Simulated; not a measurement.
# Relaxation around F on the O site in HfO₂

F on the O site in HfO₂, a crystal with space group P2₁/c: charge state +1, in a supercell of 96 atoms. The atoms were relaxed with r²SCAN.

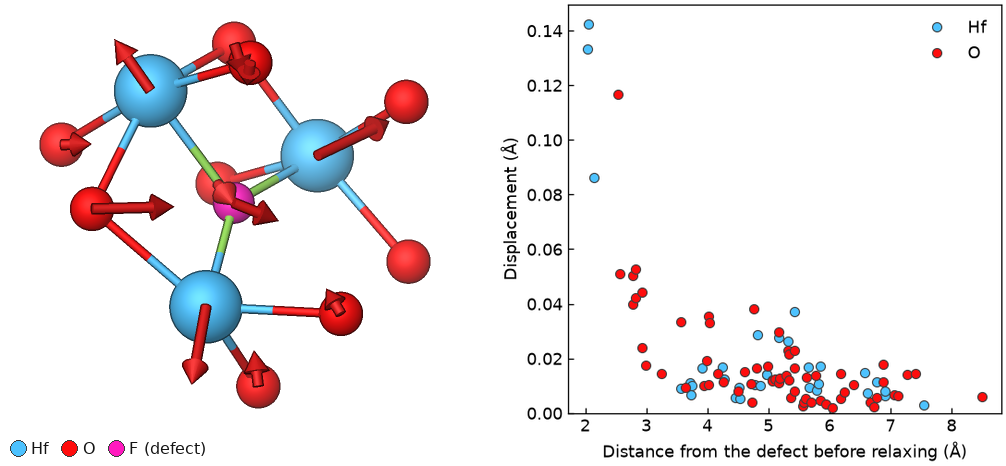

Left: the surroundings of the defect before relaxing, with arrows 11 times as long as the displacements. Right: how far each other atom moves.

The nearest neighbours of the F atom are three Hf. Their distance from it grows from 2.08 to 2.21 Å on average. The largest displacement of another atom is 0.14 Å; beyond 5.1 Å, half the shortest distance between a defect and its periodic image, no atom moves by more than 0.04 Å.

Cost of the run (relaxation of atoms, r2SCAN, Hf32O63F, 96 atoms, charge +1, k-mesh 1×1×1, cutoff 500 eV): 10 s of wall time on 1 × NVIDIA GB200 (shared by up to 2 runs) with 32 threads of Arm Neoverse V2, shared host.
